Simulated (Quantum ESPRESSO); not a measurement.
# AlH3 (R-3c): cell and dielectric tensors by ph.x

Aim: the relaxed cell of AlH3 (R-3c) and its electronic and static dielectric tensors, which screen a charged defect from its periodic copies.

Method: Quantum ESPRESSO plane-wave DFT, PBEsol, GBRV 1.5 PBEsol potentials, in Quantum ESPRESSO 7.5.

**1. The starting structure**

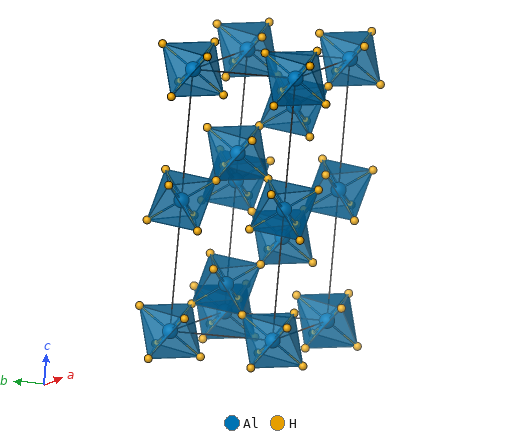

Start, viewed from a free direction; aluminium blue, hydrogen orange. This picture shows the conventional cell, with its axes. Some periodic images of atoms are drawn too.

**2. Relaxing cell and atoms**

Linear response needs a structure at rest, so cell and atoms are relaxed first, and a last SCF run takes the basis of the final cell.

The input, pw.in:

```
&CONTROL
  calculation = 'vc-relax'
  prefix = 'pwscf'
  outdir = './tmp'
  pseudo_dir = './pseudo'
  tprnfor = .true.
  tstress = .true.
  disk_io = 'low'
  nstep = 70
  forc_conv_thr = 0.00019
  etot_conv_thr = 0.0001
/
&SYSTEM
  ibrav = 0
  nat = 8
  ntyp = 2
  ecutwfc = 40
  ecutrho = 324
  nbnd = 10
  occupations = 'fixed'
/
&ELECTRONS
  conv_thr = 8d-09
  electron_maxstep = 100
  mixing_beta = 0.5
/
&IONS
  ion_dynamics = 'bfgs'
/
&CELL
  press_conv_thr = 0.3
/
ATOMIC_SPECIES
Al    26.9815 al_pbesol_v1.uspp.F.UPF
H      1.0080 h_pbesol_v1.4.uspp.F.UPF
CELL_PARAMETERS angstrom
   2.2037024000    1.2723082000    3.9035311000
  -2.2037024000    1.2723082000    3.9035311000
   0.0000000000   -2.5446163000    3.9035311000
ATOMIC_POSITIONS angstrom
Al     0.0000000000    0.0000000500    5.8552966500
Al     0.0000000000    0.0000000000    0.0000000000
H     -0.8095966946    1.1423537743    4.8794138750
H      1.3941057054    0.1299544757    4.8794138750
H      0.5845090109    1.2723082250    6.8311794250
H     -1.3941057054   -0.1299543757    6.8311794250
H      0.8095966946   -1.1423536743    6.8311794250
H     -0.5845090109   -1.2723081250    4.8794138750
K_POINTS automatic
7 7 7 0 0 0
```

Command:

```sh
OMP_NUM_THREADS=1 mpirun -n 4 pw.x -nk 4 -in pw.in > pw.out
```

Output:

```text
[shortened: banners, details of potentials and solvers, and blank lines are left out]
     Message from routine setup:
     using ibrav=0 with symmetry is DISCOURAGED, use correct ibrav instead
     K-points division:     npool     =       4
     G-vector sticks info
     bravais-lattice index     =            0
     lattice parameter (alat)  =       8.8055  a.u.
     unit-cell volume          =     443.1500 (a.u.)^3
     number of atoms/cell      =            8
     number of atomic types    =            2
     number of electrons       =        12.00
     number of Kohn-Sham states=           10
     kinetic-energy cutoff     =      40.0000  Ry
     charge density cutoff     =     324.0000  Ry
     scf convergence threshold =      8.0E-09
     mixing beta               =       0.5000
     number of iterations used =            8  plain     mixing
     energy convergence thresh.=      1.0E-04
     force convergence thresh. =      1.9E-04
     press convergence thresh. =      3.0E-01
     Exchange-correlation= SLA  PW   PSX  PSC
                           (   1   4  10   8   0   0   0)
     nstep                     =           70
     crystal axes: (cart. coord. in units of alat)
               a(1) = (   0.472930   0.273046   0.837725 )
               a(2) = (  -0.472930   0.273046   0.837725 )
               a(3) = (   0.000000  -0.546092   0.837725 )
     PseudoPot. # 1 for Al read from file:
     al_pbesol_v1.uspp.F.UPF
     Pseudo is Ultrasoft + core correction, Zval =  3.0
[...]
PseudoPot. # 2 for H  read from file:
     h_pbesol_v1.4.uspp.F.UPF
     Pseudo is Ultrasoft, Zval =  1.0
     atomic species   valence    mass     pseudopotential
     Al                3.00    26.98150     Al( 1.00)
     H                 1.00     1.00800     H ( 1.00)
     12 Sym. Ops., with inversion, found ( 6 have fractional translation)
     site n.     atom                  positions (alat units)
         1        Al     tau(   1) = (   0.0000000   0.0000000   1.2565874  )
         2        Al     tau(   2) = (   0.0000000   0.0000000   0.0000000  )
[...]
number of k points=    44
                       cart. coord. in units 2pi/alat
        k(    1) = (   0.0000000   0.0000000   0.0000000), wk =   0.0058309
        k(    2) = (   0.0000000  -0.1743992   0.0568433), wk =   0.0349854
[...]
Dense  grid:    43597 G-vectors     FFT dimensions: (  54,  54,  54)
     Smooth grid:    15161 G-vectors     FFT dimensions: (  36,  36,  36)
     starting charge      11.9952, renormalised to      12.0000
     Self-consistent Calculation
     iteration #  1     ecut=    40.00 Ry     beta= 0.50
     total energy              =     -20.23085655 Ry
     estimated scf accuracy    <       0.31244377 Ry
     iteration #  2     ecut=    40.00 Ry     beta= 0.50
[...]
total energy              =     -20.22716241 Ry
     estimated scf accuracy    <       0.00000017 Ry
     iteration #  7     ecut=    40.00 Ry     beta= 0.50
[...]
k = 0.0000 0.0000 0.0000 (  1911 PWs)   bands (ev):
    -7.6713  -1.1695  -0.4861  -0.4861   1.2246   1.2246   3.5460   6.9986
     7.1040   7.1040
          k = 0.0000-0.1744 0.0568 (  1896 PWs)   bands (ev):
    -7.4659  -1.4312  -0.9820  -0.5406   0.9531   1.0974   4.0351   6.7885
     6.8476   7.4250
     [... the bands of further k-points are left out ...]
     highest occupied, lowest unoccupied level (ev):     1.2856    3.5460
!    total energy              =     -20.22716242 Ry
     estimated scf accuracy    <          1.3E-09 Ry
[...]
convergence has been achieved in   7 iterations
     Forces acting on atoms (cartesian axes, Ry/au):
     atom    1 type  1   force =    -0.00000000    0.00000000    0.00000000
     atom    2 type  1   force =     0.00000000    0.00000000    0.00000000
[...]
Total force =     0.011824     Total SCF correction =     0.000003
          total   stress  (Ry/bohr**3)                   (kbar)     P=       14.98
   0.00010442  -0.00000000   0.00000000           15.36       -0.00        0.00
   0.00000000   0.00010442  -0.00000000            0.00       15.36       -0.00
[...]
number of scf cycles    =   1
     number of bfgs steps    =   0
     enthalpy           new  =     -20.2271624218 Ry
     new trust radius        =       0.0109905194 bohr
[...]
new unit-cell volume =    446.54409 a.u.^3 (    66.17101 Ang^3 )
[...]
CELL_PARAMETERS (angstrom)
   2.209455021   1.275629477   3.912972460
  -2.209455021   1.275629477   3.912972460
[...]
ATOMIC_POSITIONS (angstrom)
Al               0.0000000000        0.0000000500        5.8694586898
Al               0.0000000000        0.0000000000        0.0000000000
[...]
Self-consistent Calculation
[...]
c_bands:  1 eigenvalues not converged
[...]
End of self-consistent calculation
          k = 0.0000 0.0000 0.0000 (  1857 PWs)   bands (ev):
    -7.5548  -0.9668  -0.0099  -0.0099   1.3975   1.3975   3.8296   7.1574
     7.1815   7.1815
          k =-0.0000-0.1769 0.0565 (  1847 PWs)   bands (ev):
    -7.3411  -1.1033  -0.6796  -0.1176   1.1271   1.3230   4.2845   6.8477
     6.8875   7.6306
     [... the bands of further k-points are left out ...]
     highest occupied, lowest unoccupied level (ev):     1.5039    3.8296
!    total energy              =     -20.22917090 Ry
[...]
The total energy is the sum of the following terms:
     one-electron contribution =       5.45504542 Ry
     hartree contribution      =       1.48128853 Ry
     xc contribution           =     -12.68905620 Ry
     ewald contribution        =     -14.47644865 Ry
     convergence has been achieved in   9 iterations
     Forces acting on atoms (cartesian axes, Ry/au):
     atom    1 type  1   force =     0.00000000    0.00000000    0.00000000
     atom    2 type  1   force =    -0.00000000   -0.00000000   -0.00000000
[...]
Total force =     0.000074     Total SCF correction =     0.000000
          total   stress  (Ry/bohr**3)                   (kbar)     P=        0.08
   0.00000072   0.00000000   0.00000000            0.11        0.00        0.00
   0.00000000   0.00000072  -0.00000000            0.00        0.11       -0.00
[...]
JOB DONE.
```

It took 56 s on 4 MPI ranks of Arm Neoverse V1, shared host; peak memory 0.34 GiB; 3.7 min of CPU time.

The volume goes from 65.67 to 64.13 Å³, a change of -2.3 %.

**3. Response to a field and to displacements**

After an SCF run on the relaxed cell, ph.x solves the response to a uniform field (electronic tensor, Born charges) and to each displacement at the zone centre; dynmat.x imposes the sum rule and adds the polar modes' share, which gives the static tensor.

The input, pw.in:

```
&CONTROL
  calculation = 'scf'
  prefix = 'pwscf'
  outdir = './tmp'
  pseudo_dir = './pseudo'
  tprnfor = .true.
  disk_io = 'low'
/
&SYSTEM
  ibrav = 0
  nat = 8
  ntyp = 2
  ecutwfc = 40
  ecutrho = 324
  nbnd = 10
  occupations = 'fixed'
/
&ELECTRONS
  conv_thr = 8d-09
  electron_maxstep = 100
  mixing_beta = 0.5
/
ATOMIC_SPECIES
Al    26.9815 al_pbesol_v1.uspp.F.UPF
H      1.0080 h_pbesol_v1.4.uspp.F.UPF
CELL_PARAMETERS angstrom
   2.1720421621    1.2540291530    3.9243052561
  -2.1720421621    1.2540291530    3.9243052561
   0.0000000000   -2.5080582061    3.9243052556
ATOMIC_POSITIONS angstrom
Al     0.0000000000    0.0000000500    5.8864578839
Al     0.0000000000    0.0000000000    0.0000000000
H     -0.7544465493    1.2013185346    4.9053815694
H      1.4175956128    0.0527106684    4.9053815705
H      0.6631490637    1.2540291780    6.8675341980
H     -1.4175956128   -0.0527105684    6.8675341972
H      0.7544465493   -1.2013184347    6.8675341983
H     -0.6631490637   -1.2540290781    4.9053815697
K_POINTS automatic
6 6 6 0 0 0
```

The input, ph.in:

```
dielectric tensors
&INPUTPH
  prefix = 'pwscf'
  outdir = './tmp'
  tr2_ph = 1d-15
  epsil = .true.
  trans = .true.
  fildyn = 'dyn'
  alpha_mix(1) = 0.5
/
0.0 0.0 0.0
```

The input, dynmat.in:

```
&INPUT
  fildyn = 'dyn'
  asr = 'crystal'
  lperm = .true.
/
```

Command:

```sh
OMP_NUM_THREADS=1 mpirun -n 4 pw.x -nk 4 -in pw.in > pw.out
OMP_NUM_THREADS=1 mpirun -n 4 ph.x -nk 4 -in ph.in > ph.out
OMP_NUM_THREADS=1 dynmat.x -in dynmat.in > dynmat.out
```

Output:

```text
[shortened: banners, details of potentials and solvers, and blank lines are left out]
[banner, memory and clock lines left out]
     ./tmp/pwscf.save/
     IMPORTANT: XC functional enforced from input :
     Exchange-correlation= PBESOL
                           (   1   4  10   8   0   0   0)
     Any further DFT definition will be discarded
     Please, verify this is what you really want
     G-vector sticks info
     Number and degeneracy of irreps per q-point
       N         xq(1)         xq(2)         xq(3)   N irreps
       1   0.000000000   0.000000000   0.000000000      16
        1   1   1   2   2   2   1   1   1   1   1   2   2   2   2   2
     Calculation of q =    0.0000000   0.0000000   0.0000000
     dielectric tensors
     bravais-lattice index     =            0
     lattice parameter (alat)  =       8.8010  a.u.
     unit-cell volume          =     432.7993 (a.u.)^3
     number of atoms/cell      =            8
     number of atomic types    =            2
     kinetic-energy cut-off    =      40.0000  Ry
     charge density cut-off    =     324.0000  Ry
     convergence threshold     =      1.0E-15
     beta                      =       0.5000
     number of iterations used =            4
     Exchange-correlation= PBESOL
                           (   1   4  10   8   0   0   0)
     crystal axes: (cart. coord. in units of alat)
               a(1) = (  0.4664  0.2693  0.8426 )
               a(2) = ( -0.4664  0.2693  0.8426 )
               a(3) = (  0.0000 -0.5385  0.8426 )
     Atoms inside the unit cell:
     site n.  atom      mass           positions (alat units)
        1  Al     26.9815   tau(    1) = (    0.00000    0.00000    1.26392  )
        2  Al     26.9815   tau(    2) = (    0.00000    0.00000    0.00000  )
        3  H       1.0080   tau(    3) = (   -0.16199    0.25794    1.05327  )
        4  H       1.0080   tau(    4) = (    0.30438    0.01132    1.05327  )
        5  H       1.0080   tau(    5) = (    0.14239    0.26926    1.47457  )
        6  H       1.0080   tau(    6) = (   -0.30438   -0.01132    1.47457  )
        7  H       1.0080   tau(    7) = (    0.16199   -0.25794    1.47457  )
        8  H       1.0080   tau(    8) = (   -0.14239   -0.26926    1.05327  )
     Computing dynamical matrix for
                    q = (   0.0000000   0.0000000   0.0000000 )
     13 Sym.Ops. (with q -> -q+G )
     G cutoff =  635.7013  (  42697 G-vectors)     FFT grid: ( 54, 54, 54)
     G cutoff =  313.9266  (  14867 G-vectors)  smooth grid: ( 36, 36, 36)
     number of k points=    32
                       cart. coord. in units 2pi/alat
        k(    1) = (   0.0000000   0.0000000   0.0000000), wk =   0.0092593
[... left out ...]
     PseudoPot. # 1 for Al read from file:
     al_pbesol_v1.uspp.F.UPF
     Pseudo is Ultrasoft + core correction, Zval =  3.0
[...]
PseudoPot. # 2 for H  read from file:
     h_pbesol_v1.4.uspp.F.UPF
     Pseudo is Ultrasoft, Zval =  1.0
     Mode symmetry, D_3d (-3m)  point group:
     Electric field:
     Dielectric constant
     Born effective charges as d Force / d E
     Atomic displacements:
     There are   16 irreducible representations
[... left out ...]
      E*y (       -0.19947       -0.75586        0.19538 )
      E*z (        0.33364        0.19263       -0.94101 )
           atom    7  H     Mean Z*:       -0.89435
      E*x (       -0.98619        0.19947       -0.33840 )
      E*y (        0.19947       -0.75586        0.19538 )
      E*z (       -0.33364        0.19263       -0.94101 )
           atom    8  H     Mean Z*:       -0.89435
      E*x (       -0.64069       -0.00000       -0.00000 )
      E*y (        0.00000       -1.10136       -0.39075 )
      E*z (       -0.00000       -0.38526       -0.94101 )
     Representation #   1 mode #   1
     Self-consistent Calculation
[... left out ...]
     Self-consistent Calculation
[... left out ...]
     Self-consistent Calculation
[... left out ...]
     Self-consistent Calculation
[... left out ...]
          Dielectric constant in cartesian axis
          (       5.003684483       0.000000000       0.000000000 )
          (       0.000000000       5.003684530      -0.000000035 )
          (       0.000000000      -0.000000035       5.212647897 )
[... left out ...]
     freq (    1) =      -0.203935 [THz] =      -6.802550 [cm-1]
     freq (    2) =      -0.068019 [THz] =      -2.268868 [cm-1]
     freq (    3) =      -0.068019 [THz] =      -2.268868 [cm-1]
     freq (    4) =       8.589152 [THz] =     286.503265 [cm-1]
     freq (    5) =       8.589152 [THz] =     286.503267 [cm-1]
     freq (    6) =      10.672708 [THz] =     356.003229 [cm-1]
     freq (    7) =      15.677981 [THz] =     522.961157 [cm-1]
     freq (    8) =      16.372150 [THz] =     546.116149 [cm-1]
     freq (    9) =      16.372150 [THz] =     546.116151 [cm-1]
     freq (   10) =      17.691745 [THz] =     590.133093 [cm-1]
     freq (   11) =      17.691745 [THz] =     590.133096 [cm-1]
     freq (   12) =      25.108570 [THz] =     837.531756 [cm-1]
     freq (   13) =      25.341907 [THz] =     845.315017 [cm-1]
     freq (   14) =      26.846546 [THz] =     895.504374 [cm-1]
     freq (   15) =      26.846546 [THz] =     895.504378 [cm-1]
     freq (   16) =      29.620972 [THz] =     988.049266 [cm-1]
     freq (   17) =      31.118900 [THz] =    1038.014768 [cm-1]
     freq (   18) =      31.118900 [THz] =    1038.014772 [cm-1]
     freq (   19) =      45.638877 [THz] =    1522.349062 [cm-1]
     freq (   20) =      45.638877 [THz] =    1522.349065 [cm-1]
     freq (   21) =      50.163992 [THz] =    1673.290659 [cm-1]
     freq (   22) =      51.361781 [THz] =    1713.244611 [cm-1]
     freq (   23) =      51.361782 [THz] =    1713.244618 [cm-1]
     freq (   24) =      57.999000 [THz] =    1934.638397 [cm-1]
[... left out ...]
     freq (   1-   1) =         -6.8  [cm-1]   --> A_2u L_2'       I
     freq (   2-   3) =         -2.3  [cm-1]   --> E_u  L_3'       I
     freq (   4-   5) =        286.5  [cm-1]   --> E_u  L_3'       I
     freq (   6-   6) =        356.0  [cm-1]   --> A_1u L_1'
     freq (   7-   7) =        523.0  [cm-1]   --> A_2u L_2'       I
     freq (   8-   9) =        546.1  [cm-1]   --> E_g  L_3        R
     freq (  10-  11) =        590.1  [cm-1]   --> E_u  L_3'       I
     freq (  12-  12) =        837.5  [cm-1]   --> A_1g L_1        R
     freq (  13-  13) =        845.3  [cm-1]   --> A_2g L_2
     freq (  14-  15) =        895.5  [cm-1]   --> E_u  L_3'       I
     freq (  16-  16) =        988.0  [cm-1]   --> A_1u L_1'
     freq (  17-  18) =       1038.0  [cm-1]   --> E_g  L_3        R
     freq (  19-  20) =       1522.3  [cm-1]   --> E_g  L_3        R
     freq (  21-  21) =       1673.3  [cm-1]   --> A_2u L_2'       I
     freq (  22-  23) =       1713.2  [cm-1]   --> E_u  L_3'       I
     freq (  24-  24) =       1934.6  [cm-1]   --> A_2g L_2
```

Wall time 2.3 min (4 MPI ranks); peak memory 0.5 GiB.

dynmat.x ends with

```
# mode   [cm-1]    [THz]      IR
    1      0.00    0.0000    0.0000
    2      0.00    0.0000    0.0000
    3      0.00    0.0000    0.0000
    4    286.46    8.5880    5.6222
    5    286.46    8.5880    5.6222
    6    356.00   10.6727    0.0000
    7    522.74   15.6713   68.7617
    8    546.12   16.3721    0.0000
    9    546.12   16.3722    0.0000
   10    590.02   17.6884   20.3175
   11    590.02   17.6884   20.3175
   12    837.53   25.1086    0.0000
   13    845.31   25.3419    0.0000
   14    895.26   26.8392   43.0052
   15    895.26   26.8392   43.0052
   16    988.05   29.6210    0.0000
   17   1038.01   31.1189    0.0000
   18   1038.01   31.1189    0.0000
   19   1522.35   45.6389    0.0000
   20   1522.35   45.6389    0.0000
   21   1673.29   50.1639   86.8538
   22   1713.15   51.3589   65.1503
   23   1713.15   51.3589   65.1503
   24   1934.64   57.9990    0.0000

Electronic dielectric permittivity tensor (relative, adimensional)
         5.003684    0.000000    0.000000
         0.000000    5.003685   -0.000000
         0.000000   -0.000000    5.212648

 ... with zone-center polar mode contributions
        11.745559   -0.000000   -0.000000
        -0.000000   11.745558   -0.000000
        -0.000000   -0.000000   14.612630
```

Electronic dielectric tensor:

```
5.00 0.00 0.00
0.00 5.00 0.00
0.00 0.00 5.21
```

Static dielectric tensor:

```
11.75  0.00  0.00
 0.00 11.75  0.00
 0.00  0.00 14.61
```

Optical modes at the zone centre without the long-range field (cm⁻¹): 286, 286, 356, 523, 546, 546, 590, 590, 838, 845, 895, 895, 988, 1038, 1038, 1522, 1522, 1673, 1713, 1713, 1935.

**4. Summary of results**

```yaml
electronic_dielectric_constant_mean: 5.07
static_dielectric_constant_mean: 12.70
lowest_optical_mode: 286 cm⁻¹
highest_optical_mode_without_the_long_range_field: 1935 cm⁻¹
```

What this shows: The electrons alone screen by 5.07 on average and the ions raise this to 12.70, so the ions give 60 % of the static constant. The static tensor is anisotropic, from 11.75 to 14.61. All optical modes are real, so the cell is stable against zone-centre distortions; other wavevectors weren't tested. A semilocal functional tends to give too large an electronic constant, the mesh wasn't converged for it, and all is harmonic and at 0 K.

[Logs are printed without paths, hosts, clocks, repeated set-up lines and the standing remarks that a program may print on its own settings, such as how far it seeks lower states.]

[Hosts, paths, dates, database ids (printed as entryN), source tags and the programs' standing remarks are cut or masked in the printed files.]
